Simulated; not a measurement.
# SrFeO₃: spin-wave dispersion

SrFeO₃ in the cubic space group Pm3̄m, a = 3.829 Å. Magnons computed with PBEsol with a Hubbard term (U − J = 4.5 eV on Fe, a chosen value on which the result depends), from exchange couplings between the atomic moments.

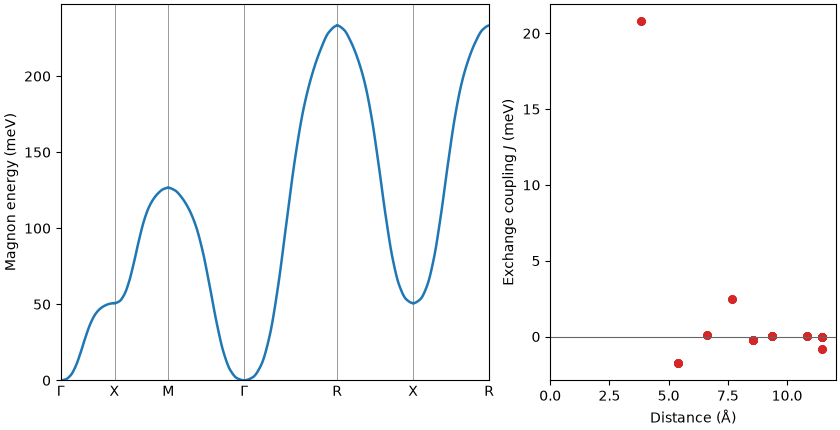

The order computed is ferromagnetic, with moments of 3.40 μB on Fe. Of the magnetic orders that were compared for this material it has the lowest energy; the real crystal may still order differently. The one branch reaches up to 233.3 meV, at R. From Γ towards X the energy starts as the square of the wavevector, as it should in a ferromagnet. The right-hand panel shows the strongest couplings. The largest, 20.8 meV between Fe atoms 3.83 Å apart, favours parallel moments. Energies are minus the sum of J e·e′ over all pairs, each counted twice, with unit vectors e. The energy of a magnon is set by couplings divided by the moment that turns. Here that is 4.0 μB an atom, more than the 3.4 μB inside the region counted as the atom: part of the spin density lies outside it. The calculation is adiabatic: no gap from magnetic anisotropy, and no damping, which in a metal can wash out the upper branches.

Cost of the run (SCF, exchange couplings and bands, from a saved state, PBEsol+U, spin-polarised, SrFeO3, 5 atoms, k-mesh 8×8×8, cutoff 420 eV): 45 s of wall time on 4 threads of Intel Xeon Platinum 8259CL at 2.50GHz (Skylake/Cascade Lake), shared host. The earlier runs whose files it reads are not counted.
